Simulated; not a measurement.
# LaW11S24: geometry relaxation (part 1 of 3)

- system: LaW11S24 (defect cell, 36 atoms in the cell)
- method: DFT PBE, scalar-relativistic, plane waves, PAW, spin-polarised

The structure derives from a Materials Project entry.

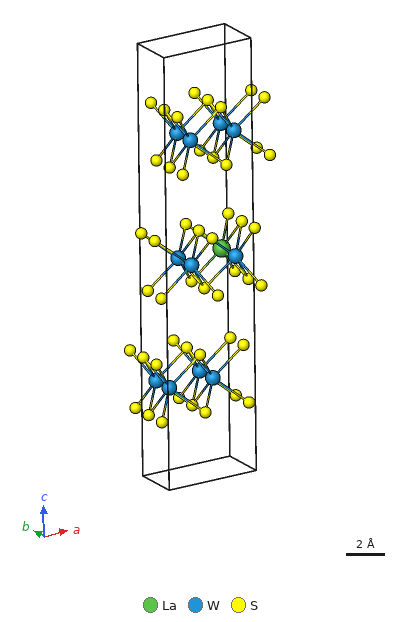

*The starting structure (ball-and-stick view of the cell of the calculation, with the vacuum cut short, seen slightly off an axis; bonded neighbours outside the cell are drawn too). An atom can appear more than once, as a periodic image.*

Near neighbours in the periodic cell (some may lie outside the picture): La has 6 S at 2.38 to 2.48 Å; W has 6 S at 2.36 to 2.46 Å; S has 3 W at 2.40 to 2.46 Å; S has 1 La at 2.38 to 2.48 Å and 2 W at 2.36 to 2.45 Å.

## The input
```yaml
crystal:
  lattice:
    - [-3.182954, -5.513038, 0.0]
    - [3.182954, -5.513038, 0.0]
    - [-1.591477, -2.756519, 28.532218]
  atoms:
    - { symbol: La, position: [0.8354639443, 0.6678103433, 0.6585695321], spin: 0.5 }
    - { symbol: W, position: [0.3368978125, 0.6685110011, 0.6588642716] }
    - { symbol: W, position: [0.842320568, 0.1643886467, 0.6575346116] }
    - { symbol: W, position: [0.337023, 0.166667, 0.659287] }
    - { symbol: W, position: [0.890566, 0.333334, 0.885534] }
    - { symbol: W, position: [0.390566, 0.333334, 0.885534] }
    - { symbol: W, position: [0.890566, 0.833334, 0.885534] }
    - { symbol: W, position: [0.390566, 0.833334, 0.885534] }
    - { symbol: W, position: [0.616152, 0.333334, 0.434362] }
    - { symbol: W, position: [0.116152, 0.333334, 0.434362] }
    - { symbol: W, position: [0.616152, 0.833334, 0.434362] }
    - { symbol: W, position: [0.116152, 0.833334, 0.434362] }
    - { symbol: S, position: [0.696574, 0.666666, 0.940186] }
    - { symbol: S, position: [0.196574, 0.666666, 0.940186] }
    - { symbol: S, position: [0.696574, 0.166666, 0.940186] }
    - { symbol: S, position: [0.196574, 0.166666, 0.940186] }
    - { symbol: S, position: [0.922151, 0.666667, 0.489031] }
    - { symbol: S, position: [0.422151, 0.666667, 0.489031] }
    - { symbol: S, position: [0.922151, 0.166667, 0.489031] }
    - { symbol: S, position: [0.422151, 0.166667, 0.489031] }
    - { symbol: S, position: [0.9699408924, 0.3336595178, 0.7132626947], spin: 0.5 }
    - { symbol: S, position: [0.476357, 0.333334, 0.713952] }
    - { symbol: S, position: [0.9718262948, 0.8505306917, 0.7136719538], spin: 0.5 }
    - { symbol: S, position: [0.4761608502, 0.8243920226, 0.7131318552], spin: 0.5 }
    - { symbol: S, position: [0.751243, 0.666666, 0.830848] }
    - { symbol: S, position: [0.251243, 0.666666, 0.830848] }
    - { symbol: S, position: [0.751243, 0.166666, 0.830848] }
    - { symbol: S, position: [0.251243, 0.166666, 0.830848] }
    - { symbol: S, position: [0.976812, 0.666666, 0.37971] }
    - { symbol: S, position: [0.476812, 0.666666, 0.37971] }
    - { symbol: S, position: [0.976812, 0.166666, 0.37971] }
    - { symbol: S, position: [0.476812, 0.166666, 0.37971] }
    - { symbol: S, position: [0.531021, 0.333333, 0.604625] }
    - { symbol: S, position: [0.0352922195, 0.3245506961, 0.603570609], spin: 0.5 }
    - { symbol: S, position: [0.53365303, 0.8255650886, 0.604453449], spin: 0.5 }
    - { symbol: S, position: [0.0334999043, 0.8306704063, 0.6047688426], spin: 0.5 }
magnetization:
  spin_polarized: true
basis:
  ecutwfc: 420
  fft_grid_basis: typed
kpoints:
  mp_grid: { grid: [2, 2, 2] }
hamiltonian:
  xc: pbe
  pseudopotentials: { kind: paw }
scf:
  occupations: { method: gaussian, width: 0.05 }
output:
  forces: true
  stress: false
  eigenvalues: false
  bader: false
  write_density: false
  volumetric_format: npy
  populations: true
relax:
  adjacent_minimum: "off"
  max_steps: 30
  f_tol: 0.05
```

Machine: 4 threads of Arm Neoverse N1, 98 GiB of memory available, shared host.

Command:
```bash
dft run input.yaml --threads 4 --pin off --max-ram 10240MiB --backend cpu --events-out ev --progress --plain --runs-dir out
```

## The program's output
```
settings of this run that can trade accuracy for cost: output.eigenvalues: false. Do not mix this run's numbers with those of runs without the same settings; the input reference describes each key
La: projections on atomic orbitals take those of the free atom [Kr 4d10] 4f0 5s2 5p6 5d1 6s2, of charge +0.00 (hamiltonian.pseudopotentials.projection_atoms); the dataset's partial waves leave at most 1.9e-5 of an orbital's norm unspanned inside its sphere
Engine: dft, aarch64-unknown-linux-gnu
Pseudopotentials: kind: paw
Pseudopotential: La, paw, valence charge 11, recommended cutoff 420 eV (normal), La.paw
Pseudopotential: W, paw, valence charge 14, recommended cutoff 420 eV (normal), W.paw
Pseudopotential: S, paw, valence charge 6, recommended cutoff 420 eV (normal), S.paw
Functional definition: PBE
  parameter kappa = 0.804
  parameter beta = 0.06672455060314922
  exchange = pbe_x(kappa = kappa, mu = beta*pi^2/3)
  correlation = pbe_c(beta = beta)
Crystal: 36 atoms, lattice volume = 1001.352 Å³
Basis set: ecut = 420 eV, 19635 PW (Γ), exchange–correlation on 90×90×384 points (8 copies of the dense FFT grid, shifted against one another)
Bands: 193, of which v1, the nominal top of the filled ones, is band 155 counted from 1 (154 counted from 0)
Symmetry: 1 space group operations
Space group: P1 (ITA 1), of the structure as read, at distance tolerance 1.0e-4 Å
Magnetic group: BNS 1.1 (UNI 1), of the structure as read, at distance tolerance 1.0e-4 Å
k-points: 8
Non-local potential: La, projectors of the file, l = 0: 3, l = 1: 2, l = 2: 2, l = 3: 3
Non-local potential: W, projectors of the file, l = 0: 3, l = 1: 2, l = 2: 2, l = 3: 1
Non-local potential: S, projectors of the file, l = 0: 2, l = 1: 2, l = 2: 2
PAW form: soft (Blöchl's): semilocal exchange-correlation on the pseudo side does not see the compensation charge
PAW one-centre angular grid: La, 590 points (default); XC on 64 Gauss nodes
PAW one-centre angular grid: W, 590 points (default); XC on 64 Gauss nodes
PAW one-centre angular grid: S, 110 points (default); XC on 64 Gauss nodes
Starting moments: Σ|m| = 3.5 μB on 7 of 36 sites
Initial wavefunctions: pseudopotential atomic-orbital guess
Functional: x = pbe(κ = 0.804, μ = 0.2195149727645171), c = pbe(β = 0.06672455060314922)
SCF iter   1: F=—  HF=-142158.996282 eV  |F-HF|=—  |Δ(HF+E_count)|=         —  Δρ=2.27e-2 (↑2.09e-2 ↓2.27e-2)  dr2=4.80e1  dr2_m=1.71e-1  M=0.887 μB ∫|m|=1.277 μB  β_m=0.30  ethr=3.10e-3  ⟨swp⟩=7.6  Hψ=13787  notcnv=0  defer=9
Mixer restart at iter 1: flushing history
preconditioner: auto → Resta (q_TF=auto, 2.243 Å⁻¹)  ε∞=4.9  [insulator: Δε(μ)=0.053 eV  Ē_g=8.749 eV  σ=0.050 eV  W_gap=0.53  n_scr=184 (ndim 8)  ℏωp=17.4 eV  f_vac=0.326  D(μ)=6.22/eV (n_scr^D=8)  ε∞_Penn≈4.9  vacuum switching on, ρ_ref=5.6e-3 e/Å³]
spin=Collinear: Resta preconditioning applied to the charge; magnetization (m = ρ↑ − ρ↓) channel mixes plain (no charge-response kernel on spin).
SCF iter   2: F=—  HF=-142155.969077 eV  |F-HF|=—  |Δ(HF+E_count)|=    3.03e0  Δρ=1.31e-2 (↑1.24e-2 ↓1.31e-2)  dr2=9.17e0  dr2_m=9.10e-2  M=0.819 μB ∫|m|=1.043 μB  β_m=0.38  ethr=3.10e-3  ⟨swp⟩=2.4  Hψ=5506  notcnv=0  defer=444
SCF iter   3: F=—  HF=-142156.282108 eV  |F-HF|=—  |Δ(HF+E_count)|=   3.13e-1  Δρ=7.50e-3 (↑6.82e-3 ↓7.50e-3)  dr2=2.61e0  dr2_m=3.25e-2  M=0.851 μB ∫|m|=1.002 μB  β_m=0.52  ethr=2.97e-3  ⟨swp⟩=2.6  Hψ=4458  notcnv=0  defer=446
SCF iter   4: F=—  HF=-142156.799534 eV  |F-HF|=—  |Δ(HF+E_count)|=   5.17e-1  Δρ=2.33e-3 (↑2.08e-3 ↓2.33e-3)  dr2=2.91e-1  dr2_m=3.58e-3  M=0.854 μB ∫|m|=0.886 μB  β_m=0.56  ethr=8.45e-4  ⟨swp⟩=2.9  Hψ=5069  notcnv=0  defer=474
SCF iter   5: F=—  HF=-142156.803369 eV  |F-HF|=—  |Δ(HF+E_count)|=         —  Δρ=1.12e-3 (↑9.67e-4 ↓1.12e-3)  dr2=9.16e-2  dr2_m=1.85e-3  M=0.718 μB ∫|m|=0.739 μB  β_m=0.56  ethr=9.40e-5  ⟨swp⟩=2.0  Hψ=4832  notcnv=0  defer=484
SCF iter   6: F=—  HF=-142156.801953 eV  |F-HF|=—  |Δ(HF+E_count)|=   1.42e-3  Δρ=5.42e-4 (↑4.78e-4 ↓5.42e-4)  dr2=1.48e-2  dr2_m=4.92e-4  M=0.720 μB ∫|m|=0.740 μB  β_m=0.76  ethr=2.97e-5  ⟨swp⟩=2.0  Hψ=3761  notcnv=0  defer=482
SCF iter   7: F=—  HF=-142156.809147 eV  |F-HF|=—  |Δ(HF+E_count)|=   7.19e-3  Δρ=4.83e-4 (↑4.83e-4 ↓4.17e-4)  dr2=1.88e-2  dr2_m=4.27e-4  M=0.620 μB ∫|m|=0.642 μB  β_m=0.76  ethr=4.78e-6  ⟨swp⟩=2.0  Hψ=4916  notcnv=0  defer=484
SCF iter   8: F=—  HF=-142156.809867 eV  |F-HF|=—  |Δ(HF+E_count)|=   7.20e-4  Δρ=1.65e-4 (↑1.65e-4 ↓1.41e-4)  dr2=1.50e-3  dr2_m=5.53e-5  M=0.643 μB ∫|m|=0.663 μB  β_m=0.87  ethr=4.78e-6  ⟨swp⟩=2.0  Hψ=4466  notcnv=0  defer=482
SCF iter   9: F=—  HF=-142156.810335 eV  |F-HF|=—  |Δ(HF+E_count)|=   4.68e-4  Δρ=1.55e-4 (↑1.31e-4 ↓1.55e-4)  dr2=2.31e-3  dr2_m=1.92e-5  M=0.627 μB ∫|m|=0.645 μB  β_m=0.87  ethr=4.87e-7  ⟨swp⟩=2.9  Hψ=5121  notcnv=0  defer=484
SCF iter  10: F=—  HF=-142156.810166 eV  |F-HF|=—  |Δ(HF+E_count)|=   1.70e-4  Δρ=5.35e-5 (↑5.04e-5 ↓5.35e-5)  dr2=2.48e-4  dr2_m=3.95e-6  M=0.627 μB ∫|m|=0.645 μB  β_m=0.79  ethr=4.87e-7  ⟨swp⟩=2.0  Hψ=4748  notcnv=0  defer=482
SCF iter  11: F=—  HF=-142156.810157 eV  |F-HF|=—  |Δ(HF+E_count)|=   8.92e-6  Δρ=1.71e-5 (↑1.71e-5 ↓1.65e-5)  dr2=9.64e-6  dr2_m=1.60e-6  M=0.622 μB ∫|m|=0.640 μB  β_m=0.84  ethr=8.01e-8  ⟨swp⟩=2.4  Hψ=4736  notcnv=0  defer=474
SCF iter  12: F=—  HF=-142156.810162 eV  |F-HF|=—  |Δ(HF+E_count)|=   5.08e-6  Δρ=1.28e-5 (↑1.02e-5 ↓1.28e-5)  dr2=9.93e-6  dr2_m=6.58e-7  M=0.618 μB ∫|m|=0.636 μB  β_m=0.82  ethr=3.12e-9  ⟨swp⟩=2.0  Hψ=10152  notcnv=0
SCF iter  13: F=—  HF=-142156.810163 eV  |F-HF|=—  |Δ(HF+E_count)|=   1.18e-6  Δρ=9.10e-6 (↑8.20e-6 ↓9.10e-6)  dr2=4.37e-6  dr2_m=3.28e-7  M=0.615 μB ∫|m|=0.633 μB  β_m=0.78  ethr=3.12e-9  ⟨swp⟩=3.0  Hψ=6706  notcnv=0
SCF iter  14: F=-142156.810162 eV  HF=-142156.810163 eV  |F-HF|=1.46e-6  |Δ(HF+E_count)|=   3.65e-7  Δρ=5.81e-6 (↑5.31e-6 ↓5.81e-6)  dr2=1.85e-6  dr2_m=1.55e-7  M=0.613 μB ∫|m|=0.630 μB  ethr=1.41e-9  ⟨swp⟩=3.0  Hψ=6202  notcnv=0
SCF 1 converged in 14 iterations: F = -142156.810162 eV  dr2 = 1.85e-6
  greatest PAW one-centre occupation: 1.000 electrons in one spin orbital (limit 2), on the W atom at site 7 (counted from 0), in its partial waves of l = 0
relax step   1: F+E_penalty+E_count = -142156.81016202 eV  Δ(F+E_penalty+E_count) = +0.000e0 eV  max|allowed force component| = 2.823e0 eV/Å  Δτ_max = 0.0000 Å  (14 SCF iters, dr2 threshold 6.25e-5 eV, accepted)
Initial density: handed on by an earlier stage of this run
Starting moments: Σ|m| = 3.5 μB on 7 of 36 sites; this step starts from the density that it was given
Initial wavefunctions: those handed on with the density
iter 1 solved again at ethr=3.68e-4 eV; its pass at ethr=3.10e-3 eV (dr2=1.14e0 eV) is discarded
```

Time and hardware: the run behind this (36 atoms in its input) took 29 min on 4 threads of Arm Neoverse N1. The machine was shared, and the program was a development build.
